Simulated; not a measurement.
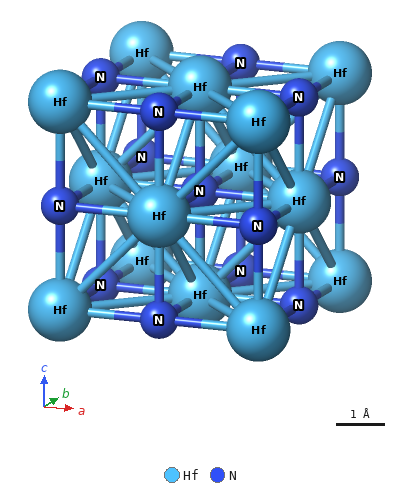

The structure (ball-and-stick view of the cell 2 times as large as that of the calculation, set on its symmetry axes, seen slightly off an axis). An atom can appear more than once, as a periodic image.

# Phonon calculation, with input and output: HfN

HfN (4 atoms in the cell), computed with DFT PBEsol, scalar-relativistic, plane waves, PAW, PAW set soft_1, no spin polarisation.

The structure derives from an entry of the Crystallography Open Database.

## Output
```
Warning: [file] the record states the generating functional pbe (its physics header spells it `PBE`), which answers neither for hamiltonian.xc's functional nor for the pbesol family's — results may be inconsistent (PPs are generated against a specific XC)
Warning: [file] the record states the generating functional pbe (its physics header spells it `PBE`), which answers neither for hamiltonian.xc's functional nor for the pbesol family's — results may be inconsistent (PPs are generated against a specific XC)
Engine: dft, aarch64-unknown-linux-gnu
Pseudopotentials: kind: paw
Pseudopotential: Hf, paw, valence charge 26, recommended cutoff 420 eV (normal), [file]
Pseudopotential: N, paw, valence charge 5, recommended cutoff 420 eV (normal), [file]
Functional definition: PBEsol
  exchange = pbesol_x
  correlation = pbesol_c
Crystal: 4 atoms, lattice volume = 45.611 Å³
Basis set: ecut = 520 eV, 1245 PW (Γ), exchange–correlation on 48×48×72 points (8 copies of the dense FFT grid, shifted against one another)
Bands: 38, of which v1, the nominal top of the filled ones, is band 31 counted from 1 (30 counted from 0)
Symmetry: 32 space group operations
k-points: 216 of 1960
Non-local potential: Hf, projectors of the file, l = 0: 3, l = 1: 2, l = 2: 2, l = 3: 3
Non-local potential: N, projectors of the file, l = 0: 2, l = 1: 2, l = 2: 1
PAW form: soft (Blöchl's): semilocal exchange-correlation on the pseudo side does not see the compensation charge
PAW frozen core: Hf, regenerated for the run's functional, and the local potential with it (the file was generated under x = pbe(κ = 0.804, μ = 0.2195149727645171), c = pbe(β = 0.06672455060314922))
PAW frozen core: N, regenerated for the run's functional, and the local potential with it (the file was generated under x = pbe(κ = 0.804, μ = 0.2195149727645171), c = pbe(β = 0.06672455060314922))
PAW one-centre angular grid: Hf, 590 points (default); XC on 64 Gauss nodes
PAW one-centre angular grid: N, 110 points (default); XC on 64 Gauss nodes
Initial density: superposition of atomic densities (chi_scale 0.1, normalization cell, long waves kept (reshape's long-wave potential 0.00 eV rms))
Initial wavefunctions: pseudopotential atomic-orbital guess
Functional: x = pbesol(κ = 0.804, μ = 0.12345679012345678), c = pbesol(β = 0.046)
SCF iter   1: F=—  HF=-31962.110962 eV  |F-HF|=—  |Δ(HF+E_count)|=         —  Δρ=4.67e-2  dr2=5.06e-1  ethr=3.10e-3  ⟨swp⟩=4.7  Hψ=25800  notcnv=0  defer=5
preconditioner: auto → Kerker (q_TF=auto, 2.872 Å⁻¹)  [metal: Δε(μ)=0.008 eV  Ē_g=18.362 eV  σ=0.150 eV  W_gap=0.03  n_scr=20 (ndim 8)  ℏωp=41.9 eV  f_vac=0.000  D(μ)=1.33/eV (n_scr^D=6)]
SCF iter   2: F=—  HF=-31962.074215 eV  |F-HF|=—  |Δ(HF+E_count)|=   3.67e-2  Δρ=2.86e-2  dr2=1.57e-1  ethr=8.17e-4  ⟨swp⟩=1.1  Hψ=9971  notcnv=0  defer=22
SCF iter   3: F=—  HF=-31962.059917 eV  |F-HF|=—  |Δ(HF+E_count)|=   1.43e-2  Δρ=5.96e-3  dr2=1.70e-2  ethr=2.53e-4  ⟨swp⟩=1.1  Hψ=7885  notcnv=0  defer=22
SCF iter   4: F=—  HF=-31962.056995 eV  |F-HF|=—  |Δ(HF+E_count)|=   2.92e-3  Δρ=1.76e-3  dr2=8.22e-4  ethr=2.73e-5  ⟨swp⟩=2.0  Hψ=13792  notcnv=0  defer=22
SCF iter   5: F=—  HF=-31962.056251 eV  |F-HF|=—  |Δ(HF+E_count)|=   7.44e-4  Δρ=1.18e-3  dr2=3.53e-4  ethr=1.33e-6  ⟨swp⟩=2.0  Hψ=15355  notcnv=0  defer=102
SCF iter   6: F=—  HF=-31962.056280 eV  |F-HF|=—  |Δ(HF+E_count)|=   2.89e-5  Δρ=3.02e-4  dr2=2.75e-5  ethr=5.69e-7  ⟨swp⟩=2.0  Hψ=10906  notcnv=0  defer=102
SCF iter   7: F=—  HF=-31962.056290 eV  |F-HF|=—  |Δ(HF+E_count)|=   1.02e-5  Δρ=5.94e-5  dr2=1.04e-6  ethr=4.44e-8  ⟨swp⟩=2.5  Hψ=13076  notcnv=0  defer=102
SCF iter   8: F=—  HF=-31962.056291 eV  |F-HF|=—  |Δ(HF+E_count)|=   5.25e-7  Δρ=1.38e-5  dr2=8.07e-8  ethr=1.68e-9  ⟨swp⟩=2.0  Hψ=13637  notcnv=0  defer=116
SCF iter   9: F=—  HF=-31962.056291 eV  |F-HF|=—  |Δ(HF+E_count)|=   2.29e-8  Δρ=2.57e-6  dr2=1.75e-9  ethr=1.30e-10  ⟨swp⟩=2.0  Hψ=14142  notcnv=0  defer=116
SCF iter  10: F=-31962.056291 eV  HF=-31962.056291 eV  |F-HF|=7.28e-11  |Δ(HF+E_count)|=  5.97e-10  Δρ=3.45e-7  dr2=3.81e-11  ethr=1.61e-12  ⟨swp⟩=8.9  Hψ=35370  notcnv=0
SCF 1 converged in 10 iterations: F = -31962.056291 eV  dr2 = 3.81e-11
  greatest PAW one-centre occupation: 0.998 electrons in one spin orbital (limit 2), on the Hf atom at site 1 (counted from 0), in its partial waves of l = 0
Symmetry: 2 space group operations
k-points: 534 of 1960 (time reversal used)
Initial density: handed on by an earlier stage of this run
Initial wavefunctions: those handed on with the density
iter 1 solved again at ethr=3.46e-6 eV; its pass at ethr=3.10e-3 eV (dr2=2.15e-3 eV) is discarded
SCF iter   1: F=—  HF=-31962.053888 eV  |F-HF|=—  |Δ(HF+E_count)|=         —  Δρ=2.53e-3  dr2=1.97e-3  ethr=3.46e-6  ⟨swp⟩=2.0  Hψ=102549  notcnv=0  defer=473
preconditioner: auto → Kerker (q_TF=auto, 2.872 Å⁻¹)  [metal: Δε(μ)=0.005 eV  Ē_g=18.312 eV  σ=0.150 eV  W_gap=0.02  n_scr=20 (ndim 8)  ℏωp=41.9 eV  f_vac=0.000  D(μ)=1.32/eV (n_scr^D=6)]
SCF iter   2: F=—  HF=-31962.053489 eV  |F-HF|=—  |Δ(HF+E_count)|=   3.99e-4  Δρ=1.39e-3  dr2=9.26e-4  ethr=3.18e-6  ⟨swp⟩=1.0  Hψ=19463  notcnv=0  defer=473
SCF iter   3: F=—  HF=-31962.053170 eV  |F-HF|=—  |Δ(HF+E_count)|=   3.19e-4  Δρ=2.69e-4  dr2=4.04e-5  ethr=1.49e-6  ⟨swp⟩=2.0  Hψ=31545  notcnv=0  defer=473
SCF iter   4: F=—  HF=-31962.053176 eV  |F-HF|=—  |Δ(HF+E_count)|=   5.50e-6  Δρ=8.36e-5  dr2=3.15e-6  ethr=6.52e-8  ⟨swp⟩=2.1  Hψ=33856  notcnv=0  defer=473
SCF iter   5: F=—  HF=-31962.053177 eV  |F-HF|=—  |Δ(HF+E_count)|=   1.54e-6  Δρ=5.15e-5  dr2=1.16e-6  ethr=5.07e-9  ⟨swp⟩=2.0  Hψ=36351  notcnv=0  defer=473
SCF iter   6: F=—  HF=-31962.053175 eV  |F-HF|=—  |Δ(HF+E_count)|=   1.91e-6  Δρ=1.98e-5  dr2=1.57e-7  ethr=1.86e-9  ⟨swp⟩=2.0  Hψ=36049  notcnv=0  defer=473
SCF iter   7: F=—  HF=-31962.053175 eV  |F-HF|=—  |Δ(HF+E_count)|=   9.25e-9  Δρ=5.71e-6  dr2=1.54e-8  ethr=2.53e-10  ⟨swp⟩=3.0  Hψ=36021  notcnv=0  defer=473
SCF iter   8: F=—  HF=-31962.053175 eV  |F-HF|=—  |Δ(HF+E_count)|=   1.93e-9  Δρ=2.33e-6  dr2=2.14e-9  ethr=2.49e-11  ⟨swp⟩=2.0  Hψ=34210  notcnv=0  defer=473
SCF iter   9: F=—  HF=-31962.053175 eV  |F-HF|=—  |Δ(HF+E_count)|=   1.32e-9  Δρ=1.11e-6  dr2=5.31e-10  ethr=3.45e-12  ⟨swp⟩=2.0  Hψ=36070  notcnv=0  defer=474
SCF iter  10: F=—  HF=-31962.053175 eV  |F-HF|=—  |Δ(HF+E_count)|=  3.46e-10  Δρ=5.65e-7  dr2=1.57e-10  ethr=1.00e-12  ⟨swp⟩=2.0  Hψ=35521  notcnv=0  defer=474
SCF iter  11: F=-31962.053175 eV  HF=-31962.053175 eV  |F-HF|=1.82e-11  |Δ(HF+E_count)|=  2.91e-11  Δρ=1.62e-7  dr2=1.48e-11  ethr=1.00e-12  ⟨swp⟩=4.9  Hψ=73808  notcnv=0
SCF 2 converged in 11 iterations: F = -31962.053175 eV  dr2 = 1.48e-11
iter 1 solved again at ethr=7.82e-7 eV; its pass at ethr=3.10e-3 eV (dr2=4.85e-4 eV) is discarded
SCF iter   1: F=—  HF=-31962.053900 eV  |F-HF|=—  |Δ(HF+E_count)|=         —  Δρ=1.15e-3  dr2=4.14e-4  ethr=7.82e-7  ⟨swp⟩=2.0  Hψ=89855  notcnv=0  defer=379
preconditioner: auto → Kerker (q_TF=auto, 2.872 Å⁻¹)  [metal: Δε(μ)=0.006 eV  Ē_g=18.312 eV  σ=0.150 eV  W_gap=0.02  n_scr=20 (ndim 8)  ℏωp=41.9 eV  f_vac=0.000  D(μ)=1.31/eV (n_scr^D=6)]
SCF iter   2: F=—  HF=-31962.053865 eV  |F-HF|=—  |Δ(HF+E_count)|=   3.53e-5  Δρ=7.25e-4  dr2=1.88e-4  ethr=6.67e-7  ⟨swp⟩=1.0  Hψ=19461  notcnv=0  defer=379
SCF iter   3: F=—  HF=-31962.053821 eV  |F-HF|=—  |Δ(HF+E_count)|=   4.36e-5  Δρ=1.06e-4  dr2=6.20e-6  ethr=3.03e-7  ⟨swp⟩=2.0  Hψ=28454  notcnv=0  defer=379
SCF iter   4: F=—  HF=-31962.053828 eV  |F-HF|=—  |Δ(HF+E_count)|=   7.34e-6  Δρ=3.51e-5  dr2=3.57e-7  ethr=9.99e-9  ⟨swp⟩=2.0  Hψ=34982  notcnv=0  defer=379
SCF iter   5: F=—  HF=-31962.053829 eV  |F-HF|=—  |Δ(HF+E_count)|=   5.26e-7  Δρ=1.64e-5  dr2=1.03e-7  ethr=5.76e-10  ⟨swp⟩=2.0  Hψ=35930  notcnv=0  defer=379
SCF iter   6: F=—  HF=-31962.053829 eV  |F-HF|=—  |Δ(HF+E_count)|=   2.00e-8  Δρ=6.26e-6  dr2=2.27e-8  ethr=1.66e-10  ⟨swp⟩=2.0  Hψ=35931  notcnv=0  defer=379
SCF iter   7: F=—  HF=-31962.053829 eV  |F-HF|=—  |Δ(HF+E_count)|=   2.16e-8  Δρ=2.90e-6  dr2=5.86e-9  ethr=3.67e-11  ⟨swp⟩=2.0  Hψ=35945  notcnv=0  defer=379
SCF iter   8: F=—  HF=-31962.053829 eV  |F-HF|=—  |Δ(HF+E_count)|=  5.35e-10  Δρ=1.47e-6  dr2=1.19e-9  ethr=9.45e-12  ⟨swp⟩=3.0  Hψ=33762  notcnv=0  defer=379
SCF iter   9: F=-31962.053829 eV  HF=-31962.053829 eV  |F-HF|=6.55e-11  |Δ(HF+E_count)|=  2.22e-10  Δρ=3.19e-7  dr2=7.67e-11  ethr=1.00e-12  ⟨swp⟩=4.1  Hψ=91872  notcnv=0
SCF 3 converged in 9 iterations: F = -31962.053829 eV  dr2 = 7.67e-11
  greatest PAW one-centre occupation: 0.998 electrons in one spin orbital (limit 2), on the Hf atom at site 0 (counted from 0), in its partial waves of l = 0
SCF converged after 10 iterations
Free energy (F): -31962.056291 eV
Harris-Foulkes:  -31962.056291 eV  (|F-HF|=7.28e-11)
Internal energy: -31962.041495 eV  (E = F + TS)
E sigma→0 (E₀):  -31962.048893 eV
Entropy (-TS):   -0.014796 eV (-3.699 meV/atom)
Fermi energy:    22.258001 eV
--- Per-component energies (eV) ---
  E_band       = 266.728708
  E_kinetic    = 1079.061384
  E_local      = -11836.615805  (includes V_loc(G=0)·N_el)
  E_nonlocal   = 206.544050
  E_hartree    = 5826.058020
  E_xc         = -650.053975
  E_vxc        = -663.611878  (∫ρ·V_xc dr)
  E_paw        = -15402.426428  (= ΣΔE_a)
  E_vpaw       = -170.764649  (= ΣTr[D̂ρ^β])
  E_aug_tail   = 0.000078  (compensation charges beyond the density's cutoff)
  E_ewald      = -11187.167129
  E_core_change = 2.558310  (= ΣΔE_core)
  E_smearing   = -0.014796  (= −TS)
  E_closure    = 0.000000  (closes the sum)
  Σ components = -31962.056291   (vs F -31962.056291, Δ=0.00e0)
--- Forces (eV/Å), atoms counted from 1 ---
  atom   1  Hf     0.00000000     0.00000000    -0.00000000
  atom   2  Hf     0.00000000    -0.00000000     0.00000000
  atom   3  N      0.00000000    -0.00000000    -0.00000000
  atom   4  N      0.00000000     0.00000000     0.00000000
  max |Σ_I F_I| component: 5.95e-30 eV/Å
--- Band table (eV; the first three rows and the last of 216) ---
  k-point 0: bands = ["-40.4094", "-40.3230", "-9.6179", "-9.1072", "-9.1072", "-8.7830", "-8.7823", "-8.7823", "4.7272", "5.8300", "9.6587", "9.6590", "9.6590", "9.6943", "9.7098", "9.7098", "9.7246", "9.7499", "9.7559", "9.7559", "9.7760", "9.7982", "9.7984", "9.7984", "16.8332", "18.3400", "18.6363", "18.6363", "19.3423", "19.3423", "19.3434", "21.8499", "21.8499", "21.8501", "24.1249", "24.1980", "24.1980", "26.3766"]
  k-point 1: bands = ["-40.4073", "-40.3252", "-9.6023", "-9.0994", "-9.0994", "-8.8093", "-8.7904", "-8.7904", "4.8053", "5.8607", "9.6611", "9.6611", "9.6612", "9.6960", "9.7103", "9.7103", "9.7263", "9.7537", "9.7555", "9.7555", "9.7737", "9.7963", "9.7968", "9.7968", "16.6476", "18.4000", "18.6137", "18.6137", "18.8252", "19.2186", "19.2186", "21.7123", "22.1034", "22.1034", "24.2024", "24.2418", "24.8234", "26.3097"]
  k-point 2: bands = ["-40.4012", "-40.3313", "-9.5559", "-9.0766", "-9.0766", "-8.8837", "-8.8138", "-8.8138", "5.0227", "5.9364", "9.6669", "9.6669", "9.6696", "9.7011", "9.7110", "9.7110", "9.7314", "9.7548", "9.7548", "9.7628", "9.7671", "9.7909", "9.7923", "9.7923", "16.1934", "17.7744", "18.5559", "18.5559", "18.5782", "18.9608", "18.9608", "21.3421", "22.7419", "22.7419", "24.3706", "24.3739", "26.1208", "26.2455"]
  k-point 215: bands = ["-40.3229", "-40.3229", "-9.3670", "-9.3670", "-9.3670", "-9.3670", "-9.1479", "-9.1479", "6.4344", "6.4344", "9.7117", "9.7117", "9.7252", "9.7252", "9.7252", "9.7252", "9.7501", "9.7501", "9.7501", "9.7501", "9.7758", "9.7758", "9.8177", "9.8177", "16.0770", "16.0770", "16.7542", "16.7542", "16.7542", "16.7542", "23.3959", "23.3959", "23.3959", "23.3959", "27.8764", "27.8764", "27.8966", "27.8966"]
--- Phonons: 2 displaced members + reference (amplitude 0.02 Å, Σ member SCF iterations 20) ---
  symmetry images taken by strict's conditions (phonons.symmetry_images: auto; settled by no image being taken that strict refuses)
  ASR residual: 2.298e-3 → 0.000e0 eV/Å²; symmetrization residual: 1.491e-3 eV/Å²
  largest component of a force at the reference: 7.4e-30 eV/Å
  ASR residual per site (eV/Å²): 2.08e-3 2.08e-3 2.30e-3 2.30e-3
  Γ frequencies (cm⁻¹): 0.00 0.00 0.00 146.98 146.98 171.35 482.57 498.54 504.32 504.32 506.86 506.86
  density of states and harmonic sums: on the 19×19×14 q-mesh, interpolated from the force constants of a 1×1×1 supercell (no non-analytic term)
  largest difference from the sums on the solved wave vectors: F 4.64e-1 eV, S 7.22e-4 and C_V 2.58e-4 eV/K
  zero-point energy: 0.234855 eV/cell   skipped modes (ω ≤ 0): 3   left out of the sums: 4.95e-5 of the cell's modes: C_V's classical limit lies that fraction below 3 k_B per atom; for a crystal, a wire or a layer, F and S can be off by more, and a phonons.interpolated_qmesh denser along its periods is the remedy for the sampling
```

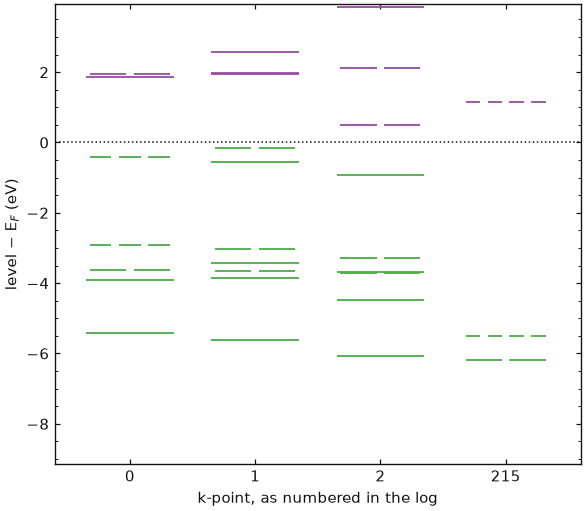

Kohn–Sham levels near the Fermi level (dotted) at the few k-points that the log prints; levels within 0.02 eV of each other stand side by side. The system is metallic on the full mesh.

The run was set up as follows.

## Input file
```yaml
crystal:
  lattice:
    - [0.0, -2.2508000098, -2.2508000098]
    - [0.0, 2.2508000098, -2.2508000098]
    - [4.5016000196, 0.0, 0.0]
  atoms:
    - { symbol: Hf, position: [0.5, 0.5, 0.5] }
    - { symbol: Hf, position: [0.0, 0.0, 0.0] }
    - { symbol: "N", position: [0.5, 0.5, 0.0] }
    - { symbol: "N", position: [0.0, 0.0, 0.5] }
basis:
  ecutwfc: 520.0
kpoints:
  mp_grid: { grid: [14, 14, 10] }
hamiltonian:
  xc: pbesol
  pseudopotentials: { kind: paw, paw: { folder: soft_1 } }
scf:
  occupations: { method: gaussian, width: 0.15 }
output:
  eigenvalues: true
phonons:
  method: fd
  supercell: [1, 1, 1]
  amplitude: 0.02
  eigenvectors: true
  dielectric: false
```

Launch command:
```bash
dft run input.yaml --threads 2 --pin off --max-ram 4096MiB --backend cpu --events-out ev --progress --plain --runs-dir out
```

## Summary

```csv
quantity,value
outcome,converged
space group (tolerance 0.01 Å),Fm-3m (225)
electrons treated,62
free energy,−31962.0563 eV
Fermi energy,22.258 eV
gap on the k-point mesh,none (metallic)
largest force (length of the vector),under 0.001 eV/Å
hardware,"2 threads of Arm Neoverse N1, 98 GiB of memory available, shared host"
wall time,4.3 min (CPU time 8.5 min)
peak memory,1.2 GiB
```

## Notes

Warnings of the run: the PAW datasets were made with another functional. Spin–orbit coupling is left out, which matters for Hf.
